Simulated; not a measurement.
# Cl₂F₂MoO: a few dozen steps of dynamics

Aim: follow Cl₂F₂MoO for 50 steps at constant energy (1000 K) and see how far bonds stretch and how energy moves between motion and potential.

Program: an electronic-structure code, Gaussian basis. Level of theory: BLYP/def2-SVP with D4 dispersion. These are calculated values, not measurements.

1 further run of the same task is left out (for a known fault of the program).

## 1. The geometry

The geometry comes from an earlier relaxation with PBE0-D4 in a triple-zeta def2 set; it is a stationary point. Mo takes the def2 core potential; no spin-orbit term is included.

SMILES `[O]=[Mo]([F])([F])([Cl])[Cl]`, 6 atoms, charge 0, spin multiplicity 1.

Atoms are counted from 1 here; the program's logs count them from 0.

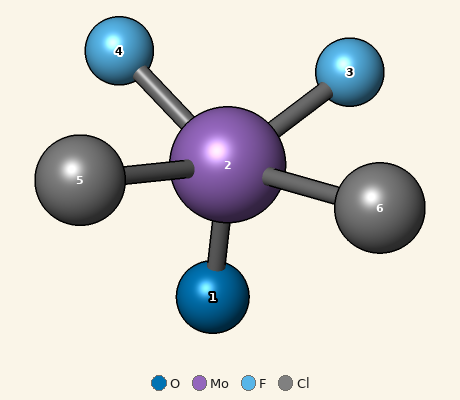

The structure; colours as in the key; atoms are numbered from 1 in the order of the file.

## 2. The run

in.yaml reads:

```yaml
crystal:
  periodic: [false, false, false]
  atoms:
    - {symbol: O, position_ang: [-0.903200, 0.018068, -1.465977]}
    - {symbol: Mo, position_ang: [-0.065704, -0.075892, -0.061355]}
    - {symbol: F, position_ang: [-1.254535, -0.699671, 1.200204]}
    - {symbol: F, position_ang: [0.593941, -1.793863, 0.024699]}
    - {symbol: Cl, position_ang: [2.037439, 0.532432, -0.635847]}
    - {symbol: Cl, position_ang: [-0.365840, 1.954926, 0.892078]}
basis:
  gaussian: {orbitals: def2-SVP}
hamiltonian: {xc: {name: BLYP}, dispersion: d4}
md: {timestep: 1 fs, n_steps: 50, ensemble: nve, temperature: 1000, initial_velocities: maxwell_boltzmann, seed: 352}
```

The run is started by

```console
$ dft run in.yaml --threads 4 --pin off --events-out ev --progress --plain --max-ram 10444MiB
```

The program printed:

```text
Functional definition: BLYP
  name "BLYP"
  cite "Becke, Phys. Rev. A 38, 3098 (1988) doi:10.1103/PhysRevA.38.3098"
  cite "Lee, Yang & Parr, Phys. Rev. B 37, 785 (1988) doi:10.1103/PhysRevB.37.785"
  parameter beta = 0.0042
  parameter a = 0.04918
  parameter b = 0.132
  parameter c = 0.2533
  parameter d = 0.349
  exchange = b88_x(beta = beta)
  correlation = lyp_c(a = a, b = b, c = c, d = d)
1132 factors; their error is unknown
mean field evaluation 1: about -34359.9469 eV, gradient 8.7e1 eV
mean field evaluation 2: about -34077.0343 eV, gradient 3.2e2 eV
mean field evaluation 4: about -34370.6516 eV, gradient 3.3e1 eV
mean field evaluation 8: about -34373.2357 eV, gradient 6.1e-1 eV
mean field evaluation 16: about -34373.1797 eV, gradient 5.2e-3 eV
mean field -34373.17967487 eV, -1263.1910540736 hartree, gradient 1.4e-5 eV, S^2 0.000000; 0 other end points of the search recorded, 0 dependent functions left out
the calculation of the forces begins
reference -34373.18007796 eV, -1263.1910688868 hartree; 37, 37 occupied and 72, 72 virtual orbitals, 1132 factors
md step     0: t =     0.00 fs  T =  1000.0 K  F+E_penalty+E_count = -34373.65240610 eV  E_kin = 0.517040 eV  conserved = -34373.13536610 eV  (34 SCF iters)
these checks for a lower state are left out or cut short: starts, cluster_reference, orbital_swaps, neighbouring_geometries, increment
1132 factors; their error is unknown
mean field -34373.17722076 eV, -1263.1909638867 hartree, gradient 8.0e-6 eV, S^2 0.000000; 0 other end points of the search recorded, 0 dependent functions left out
the calculation of the forces begins
reference -34373.17762378 eV, -1263.1909786974 hartree; 37, 37 occupied and 72, 72 virtual orbitals, 1132 factors
md step     1: t =     1.00 fs  T =   995.4 K  F+E_penalty+E_count = -34373.65008417 eV  E_kin = 0.514670 eV  conserved = -34373.13541375 eV  (35 SCF iters, 3 dispersion substeps)
these checks for a lower state are left out or cut short: starts, cluster_reference, orbital_swaps, neighbouring_geometries, increment
1132 factors; their error is unknown
mean field evaluation 32: about -34373.2331 eV, gradient 9.3e-3 eV
mean field -34373.17638639 eV, -1263.1909332239 hartree, gradient 8.1e-6 eV, S^2 0.000000; 0 other end points of the search recorded, 0 dependent functions left out
the calculation of the forces begins
reference -34373.17678939 eV, -1263.1909480341 hartree; 37, 37 occupied and 72, 72 virtual orbitals, 1132 factors
md step     2: t =     2.00 fs  T =   993.5 K  F+E_penalty+E_count = -34373.64918059 eV  E_kin = 0.513691 eV  conserved = -34373.13548974 eV  (35 SCF iters, 3 dispersion substeps)
[... from here on, the SCF cycles and remarks between the steps are left out ...]
md step     3: t =     3.00 fs  T =   992.1 K  F+E_penalty+E_count = -34373.64853053 eV  E_kin = 0.512955 eV  conserved = -34373.13557549 eV  (35 SCF iters, 3 dispersion substeps)
md step     4: t =     4.00 fs  T =   988.6 K  F+E_penalty+E_count = -34373.64680716 eV  E_kin = 0.511155 eV  conserved = -34373.13565238 eV  (36 SCF iters, 3 dispersion substeps)
md step     5: t =     5.00 fs  T =   980.8 K  F+E_penalty+E_count = -34373.64280506 eV  E_kin = 0.507098 eV  conserved = -34373.13570688 eV  (34 SCF iters, 3 dispersion substeps)
md step     6: t =     6.00 fs  T =   966.9 K  F+E_penalty+E_count = -34373.63565619 eV  E_kin = 0.499924 eV  conserved = -34373.13573221 eV  (35 SCF iters, 3 dispersion substeps)
md step     7: t =     7.00 fs  T =   946.2 K  F+E_penalty+E_count = -34373.62494577 eV  E_kin = 0.489218 eV  conserved = -34373.13572742 eV  (35 SCF iters, 3 dispersion substeps)
md step     8: t =     8.00 fs  T =   918.8 K  F+E_penalty+E_count = -34373.61072914 eV  E_kin = 0.475031 eV  conserved = -34373.13569768 eV  (35 SCF iters, 3 dispersion substeps)
md step     9: t =     9.00 fs  T =   885.5 K  F+E_penalty+E_count = -34373.59346387 eV  E_kin = 0.457814 eV  conserved = -34373.13564946 eV  (35 SCF iters, 3 dispersion substeps)
md step    10: t =    10.00 fs  T =   847.7 K  F+E_penalty+E_count = -34373.57389960 eV  E_kin = 0.438308 eV  conserved = -34373.13559153 eV  (35 SCF iters, 3 dispersion substeps)
md step    11: t =    11.00 fs  T =   807.3 K  F+E_penalty+E_count = -34373.55294631 eV  E_kin = 0.417415 eV  conserved = -34373.13553156 eV  (34 SCF iters, 3 dispersion substeps)
md step    12: t =    12.00 fs  T =   766.0 K  F+E_penalty+E_count = -34373.53155106 eV  E_kin = 0.396075 eV  conserved = -34373.13547601 eV  (35 SCF iters, 3 dispersion substeps)
md step    13: t =    13.00 fs  T =   725.6 K  F+E_penalty+E_count = -34373.51059330 eV  E_kin = 0.375164 eV  conserved = -34373.13542967 eV  (35 SCF iters, 3 dispersion substeps)
md step    14: t =    14.00 fs  T =   687.4 K  F+E_penalty+E_count = -34373.49080438 eV  E_kin = 0.355408 eV  conserved = -34373.13539592 eV  (35 SCF iters, 3 dispersion substeps)
md step    15: t =    15.00 fs  T =   652.4 K  F+E_penalty+E_count = -34373.47271135 eV  E_kin = 0.337334 eV  conserved = -34373.13537730 eV  (35 SCF iters, 3 dispersion substeps)
md step    16: t =    16.00 fs  T =   621.3 K  F+E_penalty+E_count = -34373.45660046 eV  E_kin = 0.321227 eV  conserved = -34373.13537385 eV  (35 SCF iters, 3 dispersion substeps)
md step    17: t =    17.00 fs  T =   594.0 K  F+E_penalty+E_count = -34373.44250485 eV  E_kin = 0.307119 eV  conserved = -34373.13538590 eV  (36 SCF iters, 3 dispersion substeps)
md step    18: t =    18.00 fs  T =   570.2 K  F+E_penalty+E_count = -34373.43020694 eV  E_kin = 0.294795 eV  conserved = -34373.13541211 eV  (36 SCF iters, 3 dispersion substeps)
md step    19: t =    19.00 fs  T =   548.9 K  F+E_penalty+E_count = -34373.41926403 eV  E_kin = 0.283814 eV  conserved = -34373.13544956 eV  (35 SCF iters, 3 dispersion substeps)
md step    20: t =    20.00 fs  T =   529.1 K  F+E_penalty+E_count = -34373.40905764 eV  E_kin = 0.273564 eV  conserved = -34373.13549397 eV  (36 SCF iters, 3 dispersion substeps)
md step    21: t =    21.00 fs  T =   509.3 K  F+E_penalty+E_count = -34373.39886869 eV  E_kin = 0.263330 eV  conserved = -34373.13553906 eV  (36 SCF iters, 3 dispersion substeps)
md step    22: t =    22.00 fs  T =   488.2 K  F+E_penalty+E_count = -34373.38798024 eV  E_kin = 0.252403 eV  conserved = -34373.13557712 eV  (36 SCF iters, 3 dispersion substeps)
md step    23: t =    23.00 fs  T =   464.6 K  F+E_penalty+E_count = -34373.37580208 eV  E_kin = 0.240203 eV  conserved = -34373.13559952 eV  (36 SCF iters, 3 dispersion substeps)
md step    24: t =    24.00 fs  T =   437.9 K  F+E_penalty+E_count = -34373.36200589 eV  E_kin = 0.226408 eV  conserved = -34373.13559820 eV  (36 SCF iters, 3 dispersion substeps)
md step    25: t =    25.00 fs  T =   408.3 K  F+E_penalty+E_count = -34373.34664969 eV  E_kin = 0.211082 eV  conserved = -34373.13556732 eV  (36 SCF iters, 3 dispersion substeps)
md step    26: t =    26.00 fs  T =   376.7 K  F+E_penalty+E_count = -34373.33026384 eV  E_kin = 0.194758 eV  conserved = -34373.13550546 eV  (36 SCF iters, 3 dispersion substeps)
md step    27: t =    27.00 fs  T =   345.1 K  F+E_penalty+E_count = -34373.31386678 eV  E_kin = 0.178450 eV  conserved = -34373.13541724 eV  (36 SCF iters, 3 dispersion substeps)
md step    28: t =    28.00 fs  T =   316.4 K  F+E_penalty+E_count = -34373.29888547 eV  E_kin = 0.163572 eV  conserved = -34373.13531371 eV  (36 SCF iters, 3 dispersion substeps)
md step    29: t =    29.00 fs  T =   293.5 K  F+E_penalty+E_count = -34373.28697337 eV  E_kin = 0.151762 eV  conserved = -34373.13521158 eV  (35 SCF iters, 3 dispersion substeps)
md step    30: t =    30.00 fs  T =   279.7 K  F+E_penalty+E_count = -34373.27974486 eV  E_kin = 0.144614 eV  conserved = -34373.13513078 eV  (35 SCF iters, 3 dispersion substeps)
md step    31: t =    31.00 fs  T =   277.3 K  F+E_penalty+E_count = -34373.27847160 eV  E_kin = 0.143383 eV  conserved = -34373.13508844 eV  (36 SCF iters, 3 dispersion substeps)
md step    32: t =    32.00 fs  T =   287.6 K  F+E_penalty+E_count = -34373.28381457 eV  E_kin = 0.148719 eV  conserved = -34373.13509528 eV  (36 SCF iters, 3 dispersion substeps)
md step    33: t =    33.00 fs  T =   310.4 K  F+E_penalty+E_count = -34373.29565777 eV  E_kin = 0.160505 eV  conserved = -34373.13515244 eV  (36 SCF iters, 3 dispersion substeps)
md step    34: t =    34.00 fs  T =   344.0 K  F+E_penalty+E_count = -34373.31309190 eV  E_kin = 0.177841 eV  conserved = -34373.13525111 eV  (36 SCF iters, 3 dispersion substeps)
md step    35: t =    35.00 fs  T =   385.2 K  F+E_penalty+E_count = -34373.33455321 eV  E_kin = 0.199179 eV  conserved = -34373.13537408 eV  (36 SCF iters, 3 dispersion substeps)
md step    36: t =    36.00 fs  T =   430.5 K  F+E_penalty+E_count = -34373.35808492 eV  E_kin = 0.222583 eV  conserved = -34373.13550185 eV  (36 SCF iters, 3 dispersion substeps)
md step    37: t =    37.00 fs  T =   475.9 K  F+E_penalty+E_count = -34373.38164870 eV  E_kin = 0.246034 eV  conserved = -34373.13561475 eV  (35 SCF iters, 3 dispersion substeps)
md step    38: t =    38.00 fs  T =   517.8 K  F+E_penalty+E_count = -34373.40342381 eV  E_kin = 0.267725 eV  conserved = -34373.13569921 eV  (35 SCF iters, 3 dispersion substeps)
md step    39: t =    39.00 fs  T =   553.7 K  F+E_penalty+E_count = -34373.42202835 eV  E_kin = 0.286280 eV  conserved = -34373.13574812 eV  (34 SCF iters, 3 dispersion substeps)
md step    40: t =    40.00 fs  T =   581.9 K  F+E_penalty+E_count = -34373.43663990 eV  E_kin = 0.300879 eV  conserved = -34373.13576069 eV  (34 SCF iters, 3 dispersion substeps)
md step    41: t =    41.00 fs  T =   602.0 K  F+E_penalty+E_count = -34373.44701426 eV  E_kin = 0.311273 eV  conserved = -34373.13574132 eV  (34 SCF iters, 3 dispersion substeps)
md step    42: t =    42.00 fs  T =   614.5 K  F+E_penalty+E_count = -34373.45342195 eV  E_kin = 0.317724 eV  conserved = -34373.13569760 eV  (33 SCF iters, 3 dispersion substeps)
md step    43: t =    43.00 fs  T =   620.6 K  F+E_penalty+E_count = -34373.45653212 eV  E_kin = 0.320894 eV  conserved = -34373.13563843 eV  (35 SCF iters, 3 dispersion substeps)
md step    44: t =    44.00 fs  T =   622.2 K  F+E_penalty+E_count = -34373.45727260 eV  E_kin = 0.321700 eV  conserved = -34373.13557248 eV  (35 SCF iters, 3 dispersion substeps)
md step    45: t =    45.00 fs  T =   621.2 K  F+E_penalty+E_count = -34373.45668835 eV  E_kin = 0.321181 eV  conserved = -34373.13550720 eV  (35 SCF iters, 3 dispersion substeps)
md step    46: t =    46.00 fs  T =   619.6 K  F+E_penalty+E_count = -34373.45581460 eV  E_kin = 0.320364 eV  conserved = -34373.13545014 eV  (35 SCF iters, 3 dispersion substeps)
md step    47: t =    47.00 fs  T =   619.2 K  F+E_penalty+E_count = -34373.45556480 eV  E_kin = 0.320159 eV  conserved = -34373.13540588 eV  (35 SCF iters, 3 dispersion substeps)
md step    48: t =    48.00 fs  T =   621.4 K  F+E_penalty+E_count = -34373.45664670 eV  E_kin = 0.321268 eV  conserved = -34373.13537859 eV  (35 SCF iters, 3 dispersion substeps)
md step    49: t =    49.00 fs  T =   626.9 K  F+E_penalty+E_count = -34373.45949728 eV  E_kin = 0.324127 eV  conserved = -34373.13536998 eV  (35 SCF iters, 3 dispersion substeps)
these checks for a lower state are left out or cut short: starts, cluster_reference, orbital_swaps, neighbouring_geometries, increment
1132 factors; their error is unknown
mean field evaluation 416: about -34373.0665 eV, gradient 5.7e-3 eV
mean field -34373.01254223 eV, -1263.1849120623 hartree, gradient 9.5e-6 eV, S^2 0.000000; 0 other end points of the search recorded, 0 dependent functions left out
the calculation of the forces begins
reference -34373.01294797 eV, -1263.1849269728 hartree; 37, 37 occupied and 72, 72 virtual orbitals, 1132 factors
1132 factors; their error is unknown
mean field -34373.01254223 eV, -1263.1849120623 hartree, gradient 1.3e-5 eV, S^2 0.000000; 1 other end points of the search recorded, 0 dependent functions left out
the calculation of the forces begins
reference -34373.01294797 eV, -1263.1849269728 hartree; 37, 37 occupied and 72, 72 virtual orbitals, 1132 factors
md step    50: t =    50.00 fs  T =   636.1 K  F+E_penalty+E_count = -34373.46424699 eV  E_kin = 0.328865 eV  conserved = -34373.13538190 eV  (36 SCF iters, 3 dispersion substeps)
Total energy: -34373.46465272 eV, -1263.2015268164 hartree
Atom 0 at    -0.797979     0.190820    -1.516499 Å, force     0.489183    -0.912675     1.674583 eV/Å
Atom 1 at    -0.033131    -0.104366    -0.013443 Å, force    -0.065313     2.507647    -2.765183 eV/Å
Atom 2 at    -1.312265    -0.671832     1.178613 Å, force    -0.692156    -0.490861     0.561833 eV/Å
Atom 3 at     0.515322    -1.865750     0.081479 Å, force     0.373438    -0.483928    -0.103767 eV/Å
Atom 4 at     2.143145     0.508015    -0.816417 Å, force    -0.766730    -0.212079     0.784146 eV/Å
Atom 5 at    -0.534123     2.002052     0.946911 Å, force     0.661578    -0.408105    -0.151613 eV/Å
Dipole moment:     0.083116     0.008844     0.082952 e Å
```

Run time: 74 s. Hardware: 4 threads of Arm Neoverse V1, shared host.

## 3. The trajectory

One row in 4; energies are counted from the first frame:

```tsv
time (fs)	T (K)	potential (meV)	conserved (meV)	Mo2–Cl5 (Å)
0.0	1000	0.0	0.00	2.263
4.0	989	5.6	-0.29	2.252
8.0	919	41.7	-0.33	2.245
12.0	766	120.9	-0.11	2.245
16.0	621	195.8	-0.01	2.251
20.0	529	243.3	-0.13	2.264
24.0	438	290.4	-0.23	2.282
28.0	316	353.5	0.05	2.303
32.0	288	368.6	0.27	2.326
36.0	430	294.3	-0.14	2.349
40.0	582	215.8	-0.39	2.369
44.0	622	195.1	-0.21	2.385
48.0	621	195.8	-0.01	2.396
```

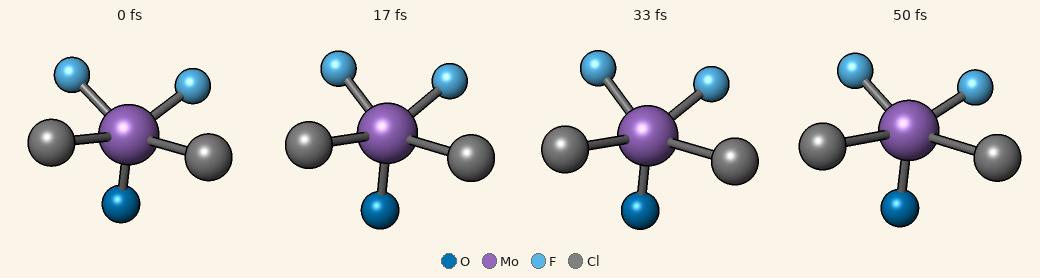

Four frames; sticks are those of the first frame.

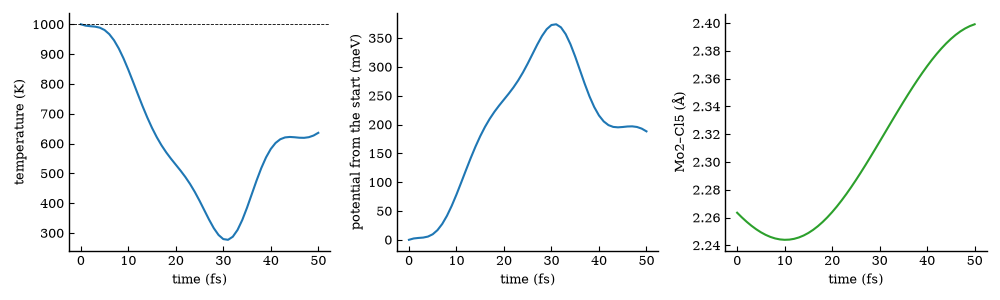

Temperature (the set value dashed), potential energy and the bond that swings most.

Positions (Å) and forces (eV/Å) at 50.0 fs:

```xyz
6

O    -0.798    0.191   -1.516    0.489   -0.913    1.675
Mo   -0.033   -0.104   -0.013   -0.065    2.508   -2.765
F    -1.312   -0.672    1.179   -0.692   -0.491    0.562
F     0.515   -1.866    0.081    0.373   -0.484   -0.104
Cl    2.143    0.508   -0.816   -0.767   -0.212    0.784
Cl   -0.534    2.002    0.947    0.662   -0.408   -0.152
```

## 4. Summary of results

| quantity | value |
| --- | --- |
| length | 50 steps of 1.0 fs |
| temperature, first and last frame | 1000, 636 K |
| temperature, second half | mean 476 K, from 277 to 636 K |
| swing of the potential | 374 meV |
| largest change of the conserved energy | 0.39 meV |
| range of Mo2–Cl5 | 2.244 to 2.399 Å |

In words: The temperature starts at 1000 K and ranges from 277 to 1000 K; in so small a system it swings widely. The conserved energy moves by 0.39 meV, 0.1 % of the potential's swing, so the step is short enough for this stretch. Mo2–Cl5 swings most, by 0.16 Å; no bond breaks. A run of 50 fs gives no averages.
